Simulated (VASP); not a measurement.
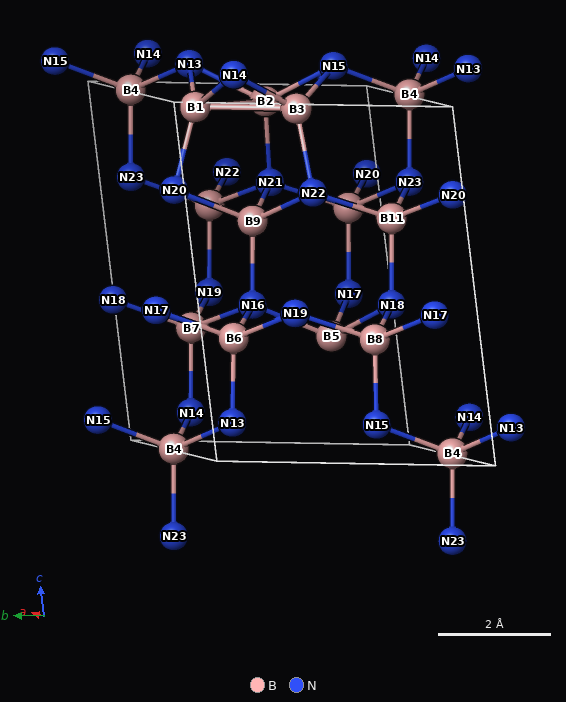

Figure 1. The structure as given in the input (ball-and-stick view of the reduced cell, seen at an oblique angle; bonded neighbours outside the cell are drawn too; atoms are numbered from 1 in the order of the input). An atom can appear more than once, as a periodic image. Near neighbours in the periodic cell (some may lie outside the picture): B has 2 B at 1.85 to 1.86 Å and 3 N at 1.51 to 1.54 Å; B has 4 N at 1.51 to 1.59 Å; B has 3 N at 1.60 to 1.61 Å; N has 4 B at 1.51 to 1.61 Å.

Single-point calculation of B12N11 (part 1 of 3)

The run: single-point calculation of B12N11 (defect cell, 23 atoms in the cell). Method and program: Kohn-Sham DFT of a periodic cell, PBEsol, VASP PAW PBE potentials, recommended, spin-polarised (VASP 6.6.1).

The structure derives from an entry of the Crystallography Open Database.

OSZICAR:
```
N       E                     dE             d eps       ncg     rms          rms(c)
DAV:   1     0.364903253155E+03    0.36490E+03   -0.45267E+04  6136   0.135E+03
DAV:   2    -0.178413832265E+03   -0.54332E+03   -0.52827E+03  7708   0.309E+02
DAV:   3    -0.201750326385E+03   -0.23336E+02   -0.23061E+02  7600   0.671E+01
DAV:   4    -0.202078305474E+03   -0.32798E+00   -0.32373E+00  7752   0.764E+00
DAV:   5    -0.202084208396E+03   -0.59029E-02   -0.58737E-02  7696   0.901E-01    0.225E+01
DAV:   6    -0.192211100698E+03    0.98731E+01   -0.30759E+01  7016   0.202E+01    0.110E+01
DAV:   7    -0.191323543068E+03    0.88756E+00   -0.19055E+00  7344   0.577E+00    0.644E+00
DAV:   8    -0.191088926922E+03    0.23462E+00   -0.55897E-01  7216   0.297E+00    0.140E+00
DAV:   9    -0.191093820202E+03   -0.48933E-02   -0.30410E-02  7368   0.886E-01    0.491E-01
DAV:  10    -0.191092374734E+03    0.14455E-02   -0.77597E-03  7632   0.345E-01    0.218E-01
DAV:  11    -0.191092399488E+03   -0.24755E-04   -0.94867E-04  7264   0.139E-01    0.708E-02
DAV:  12    -0.191092428339E+03   -0.28851E-04   -0.12102E-04  7336   0.561E-02    0.268E-02
DAV:  13    -0.191092434717E+03   -0.63773E-05   -0.24040E-05  5144   0.258E-02
   1 F= -.19109243E+03 E0= -.19109189E+03  d E =-.108804E-02  mag=     2.0000
```

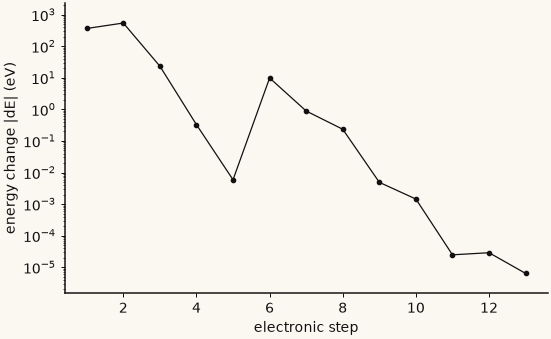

Figure 2. Convergence of the self-consistent field: energy change |dE| against the electronic step. It takes 13 electronic steps. The density is held fixed in the first few steps, and dE rises again when its update begins.

Parts of OUTCAR:
```
SYSTEM = B12N11
   PREC = Accurate
   ENCUT = 450
   EDIFF = 1E-5
   ISMEAR = 0
   LREAL = Auto
   LASPH = .TRUE.
   NELM = 120
   ISIF = 2
   ISPIN = 2
   LORBIT = 11
   NUPDOWN = 2
   GGA = PS
   NELECT = 92.0
   ISYM = 0

 ion  position               nearest neighbor table
   1  0.984  0.963  0.962-  14 1.51  13 1.51  20 1.53   2 1.85   3 1.86
   2  0.984  0.961  0.601-  13 1.51  15 1.52  21 1.54   3 1.85   1 1.85
   3  0.985  0.599  0.962-  14 1.52  15 1.52  22 1.54   2 1.85   1 1.86
   4  0.006  0.498  0.497-  14 1.53  13 1.53  15 1.53  23 1.57
   5  0.317  0.008  0.006-  16 1.60  17 1.61  18 1.61
   6  0.335  0.003  0.498-  13 1.53  16 1.55  17 1.56  19 1.58
   7  0.336  0.499  0.002-  14 1.53  16 1.55  18 1.56  19 1.58
   8  0.338  0.496  0.495-  15 1.53  18 1.56  17 1.56  19 1.58
   9  0.654  0.006  0.005-  16 1.51  21 1.58  22 1.58  20 1.59
  10  0.668  0.001  0.498-  17 1.55  21 1.56  20 1.56  23 1.58
  11  0.668  0.499  0.000-  18 1.55  22 1.56  20 1.56  23 1.58
  12  0.669  0.499  0.498-  22 1.55  21 1.55  19 1.57  23 1.57
  13  0.092  0.132  0.616-   1 1.51   2 1.51   4 1.53   6 1.53
  14  0.092  0.616  0.132-   1 1.51   3 1.52   4 1.53   7 1.53
  15  0.093  0.615  0.614-   2 1.52   3 1.52   4 1.53   8 1.53
  16  0.412  0.127  0.126-   9 1.51   6 1.55   7 1.55   5 1.60
  17  0.420  0.123  0.623-  10 1.55   6 1.56   8 1.56   5 1.61
  18  0.420  0.624  0.122-  11 1.55   7 1.56   8 1.56   5 1.61
  19  0.418  0.625  0.624-  12 1.57   7 1.58   6 1.58   8 1.58
  20  0.748  0.126  0.125-   1 1.53  10 1.56  11 1.56   9 1.59
  21  0.746  0.127  0.628-   2 1.54  12 1.55  10 1.56   9 1.58
  22  0.747  0.628  0.126-   3 1.54  12 1.55  11 1.56   9 1.58
  23  0.754  0.623  0.622-  12 1.57   4 1.57  11 1.58  10 1.58

IMPORTANT INFORMATION: All symmetrisations will be switched off!
NOSYMM: (Re-)initialisation of all symmetry stuff for point group C_1.

----------------------------------------------------------------------------------------

                                     Primitive cell

  volume of cell :     141.7249

  direct lattice vectors                    reciprocal lattice vectors
     0.000000000  5.422500000  5.422500000    -0.092208391  0.092208391  0.092208391
     3.615000000  0.000000000  3.615000000     0.138312586 -0.138312586  0.138312586
     3.615000000  3.615000000  0.000000000     0.138312586  0.138312586 -0.138312586

  length of vectors
     7.668573042  5.112382028  5.112382028     0.159709618  0.239564427  0.239564427

  position of ions in fractional coordinates (direct lattice)
     0.984428232  0.962744592  0.962191424
     0.984108082  0.961392054  0.601489770
     0.984848032  0.599367721  0.961574374
     0.005727702  0.497785358  0.497029261
     0.316675335  0.008088550  0.006483751
     0.335474652  0.003095516  0.497588333
     0.335543181  0.498667099  0.002054728
     0.338166363  0.496358832  0.494976982
     0.654286019  0.005995380  0.005449029
     0.668116265  0.000949494  0.498469639
     0.668152680  0.499247698  0.000025032
     0.668973291  0.498613960  0.497982159
     0.091689483  0.132333480  0.615726967
     0.091751905  0.616427856  0.131663397
     0.093082747  0.615092779  0.614162797
     0.412463075  0.127255204  0.126273155
     0.420324140  0.123381079  0.622934388
     0.420317531  0.624289567  0.122080862
     0.418297020  0.625113436  0.624077613
     0.747706605  0.125962235  0.125314117
     0.746387850  0.126603632  0.627966471
     0.746520223  0.628203818  0.126078954
     0.754226588  0.623361661  0.622487797

  ion indices of the primitive-cell ions
   primitive index   ion index
                 1           1
                 2           2
                 3           3
                 4           4
                 5           5
                 6           6
                 7           7
                 8           8
                 9           9
                10          10
                11          11
                12          12
                13          13
                14          14
                15          15
                16          16
                17          17
                18          18
                19          19
                20          20
                21          21
                22          22
                23          23

----------------------------------------------------------------------------------------

 KPOINTS: Automatic mesh

Automatic generation of k-mesh.
 Grid dimensions read from file:
 generate k-points for:    3    4    4

 Generating k-lattice:

  Cartesian coordinates                     Fractional coordinates (reciprocal lattice)
    -0.030736130  0.030736130  0.030736130     0.333333333  0.000000000  0.000000000
     0.034578147 -0.034578147  0.034578147     0.000000000  0.250000000  0.000000000
     0.034578147  0.034578147 -0.034578147     0.000000000  0.000000000  0.250000000

  Length of vectors
     0.053236539  0.059891107  0.059891107

  Shift w.r.t. Gamma in fractional coordinates (k-lattice)
     0.000000000  0.000000000  0.000000000

 -----------------------------------------------------------------------------
|                                                                             |
|           W    W    AA    RRRRR   N    N  II  N    N   GGGG   !!!           |
|           W    W   A  A   R    R  NN   N  II  NN   N  G    G  !!!           |
|           W    W  A    A  R    R  N N  N  II  N N  N  G       !!!           |
|           W WW W  AAAAAA  RRRRR   N  N N  II  N  N N  G  GGG   !            |
|           WW  WW  A    A  R   R   N   NN  II  N   NN  G    G                |
|           W    W  A    A  R    R  N    N  II  N    N   GGGG   !!!           |
|                                                                             |
|     Your reciprocal lattice and k-lattice belong to different lattice       |
|     classes:                                                                |
|                                                                             |
|        The reciprocal lattice is body-centered orthorhombic,                |
|        whereas your k-lattice is base-centered monoclinic.                  |
|                                                                             |
|     Results are often still useful ...                                      |
|                                                                             |
 -----------------------------------------------------------------------------

 WARNING: IBZKPT: internal override: KBLOWUP is changed to .FALSE.
      ... skipping the blow-up phase ...

 Subroutine IBZKPT returns following result:
 ===========================================

 Found     26 irreducible k-points:

 Following reciprocal coordinates:
            Coordinates               Weight
  0.000000  0.000000  0.000000      1.000000
  0.333333  0.000000  0.000000      2.000000
  0.000000  0.250000  0.000000      2.000000
  0.333333  0.250000  0.000000      2.000000
 -0.333333  0.250000  0.000000      2.000000
  0.000000  0.500000  0.000000      1.000000
  0.333333  0.500000  0.000000      2.000000
  0.000000  0.000000  0.250000      2.000000
  0.333333  0.000000  0.250000      2.000000
 -0.333333  0.000000  0.250000      2.000000
  0.000000  0.250000  0.250000      2.000000
  0.333333  0.250000  0.250000      2.000000
 -0.333333  0.250000  0.250000      2.000000
  0.000000  0.500000  0.250000      2.000000
  0.333333  0.500000  0.250000      2.000000
 -0.333333  0.500000  0.250000      2.000000
  0.000000 -0.250000  0.250000      2.000000
  0.333333 -0.250000  0.250000      2.000000
 -0.333333 -0.250000  0.250000      2.000000
  0.000000  0.000000  0.500000      1.000000
  0.333333  0.000000  0.500000      2.000000
  0.000000  0.250000  0.500000      2.000000
  0.333333  0.250000  0.500000      2.000000
 -0.333333  0.250000  0.500000      2.000000
 [... further k-points ...]
   k-points           NKPTS =     26   k-points in BZ     NKDIM =     26   number of bands    NBANDS=     59
   number of dos      NEDOS =    301   number of ions     NIONS =     23
   total plane-waves  NPLWV =  69984
   dimension x,y,z NGX =    54 NGY =   36 NGZ =   36
   dimension x,y,z NGXF=   108 NGYF=   72 NGZF=   72
   ions per type =              12  11
   NGX,Y,Z   is equivalent  to a cutoff of  11.71, 11.71, 11.71 a.u.
   NGXF,Y,Z  is equivalent  to a cutoff of  23.41, 23.41, 23.41 a.u.
 SYSTEM =  B12N11
   PREC   = accura    normal or accurate (medium, high low for compatibility)
   ISTART =      0    job   : 0-new  1-cont  2-samecut
   ICHARG =      2    charge: 1-file 2-atom 10-const
   ISPIN  =      2    spin polarized calculation?
   LNONCOLLINEAR =      F non collinear calculations
   LSORBIT =      F    spin-orbit coupling
   LASPH  =      T    aspherical Exc in radial PAW
   ENCUT  =  450.0 eV  33.07 Ry    5.75 a.u.  13.26  8.84  8.84*2*pi/ulx,y,z
   NELM   =    120;   NELMIN=  2; NELMDL= -5     # of ELM steps
   EDIFF  = 0.1E-04   stopping-criterion for ELM
   LREAL  =      T    real-space projection
   EDIFFG = 0.1E-03   stopping-criterion for IOM
   NSW    =      0    number of steps for IOM
   IBRION =     -1    ionic relax: 0-MD 1-quasi-New 2-CG
   NFREE  =      0    steps in history (QN), initial steepest desc. (CG)
   ISIF   =      2    stress and relaxation
   ISYM   =      0    0-nonsym 1-usesym 2-fastsym
   POTIM  = 0.5000    time-step for ionic-motion
   TEBEG  =    0.0;   TEEND  =   0.0 temperature during run
   PSTRESS=    0.0 pullay stress
   NELECT =      92.0000    total number of electrons
   NUPDOWN=       2.0000    fix difference up-down
   EMIN   =  10.00;   EMAX   =-10.00  energy-range for DOS
   EFERMI =   0.00;   METHOD = LEGACY
   ISMEAR =     0;   SIGMA  =   0.03  broadening in eV -4-tet -1-fermi 0-gaus
   EFERMI_NEDOS =   21; number of points for ismear=-14 and -15
   IALGO  =     38    algorithm
   IMIX   =      4    mixing-type and parameters
     AMIX     =   0.40;   BMIX     =  1.00
     AMIX_MAG =   1.60;   BMIX_MAG =  1.00
  volume/ion in A,a.u.               =       6.16        41.58
  Fermi-wavevector in a.u.,A,eV,Ry     =   1.417497  2.678680 27.338144  2.009297
  Thomas-Fermi vector in A             =   2.538721
   LORBIT       =     11    0 simple, 1 ext, 2 COOP (PROOUT), +10 PAW based schemes
   GGA     = PS    functional components
   LHFCALC =     F    Hartree Fock is set to
   AEXX    =    0.0000 exact exchange contribution
   IVDW    =     0    specifies the selected vdW correction
   LEPSILON=     F    determine dielectric tensor
   LRPA    =     F    only Hartree local field effects (RPA)
 spin polarized calculation
 Gauss-broadening in eV      SIGMA  =   0.03
  energy-cutoff  :      450.00
  volume of cell :      141.72
 maximum number of plane-waves:      3082
 NGX is ok and might be reduce to    54
   NGX = 27   NGY = 17   NGZ = 17

 number of electron      92.0000007 magnetization       2.0000000

 Free energy of the ion-electron system (eV)
  ---------------------------------------------------
  ext. energy  EPLUGINS =         0.00000000
  ---------------------------------------------------
  free energy    TOTEN  =      -191.09243472 eV

  energy without entropy =     -191.09134668  energy(sigma->0) =     -191.09189070

 E-fermi :   8.0664     XC(G=0): -12.7887     alpha+bet :-16.1805

 val. band max:       12.7317368496   @ k =  -0.3333   0.2500   0.2500
 cond. band min:       9.9540061140   @ k =   0.0000   0.5000   0.5000
 fundamental gap:     -2.7777307357
 Fermi energy:        12.7512427529

 spin component 1

 k-point     1 :       0.0000    0.0000    0.0000
  band No.  band energies     occupation
      1     -13.6015      1.00000
      2     -11.3331      1.00000
      3     -11.0270      1.00000
      4      -9.8017      1.00000
      5      -9.7881      1.00000
      6      -9.1391      1.00000
      7      -8.9894      1.00000
      8      -8.8494      1.00000
      9      -8.5014      1.00000
     10      -8.4350      1.00000
     11      -8.1615      1.00000
     12      -5.0130      1.00000
     13      -3.6510      1.00000
     14      -3.3203      1.00000
     15      -3.0723      1.00000
     16      -2.5164      1.00000
     17      -1.9323      1.00000
     18      -1.6389      1.00000
     19      -1.5687      1.00000
     20      -1.2545      1.00000
     21      -0.9019      1.00000
     22      -0.6023      1.00000
     23       0.3264      1.00000
     24       0.5372      1.00000
     25       0.7997      1.00000
     26       1.0536      1.00000
     27       1.7856      1.00000
     28       2.0090      1.00000
     29       2.2780      1.00000
     30       2.3459      1.00000
     31       2.6918      1.00000
     32       2.7188      1.00000
     33       2.8462      1.00000
     34       3.4524      1.00000
     35       3.7370      1.00000
     36       3.9372      1.00000
     37       4.6025      1.00000
     38       4.6583      1.00000
     39       5.0343      1.00000
     40       5.1715      1.00000
     41       5.2073      1.00000
     42       5.2270      1.00000
     43       5.7882      1.00000
     44       6.2796      1.00000
     45       6.2821      1.00000
     46       8.8618      1.00000
     47      11.8848      1.00000
     48      12.5142      1.00000
     49      12.6159      1.00000
     50      13.7769      0.00000
     51      13.9398      0.00000
     52      14.0435      0.00000
     53      14.6751      0.00000
     54      14.7775      0.00000
     55      15.2226      0.00000
     56      15.5716      0.00000
     57      15.8691      0.00000
     58      15.8818      0.00000
```

Cost: the PBEsol single point behind this (23 atoms in its input) took 1.9 min (wall time) on 4 MPI ranks of AMD EPYC 9R45 (Zen 5). Command: `mpirun -np 4 vasp_std > vasp.out`. The host was shared with other jobs, which can slow a run.
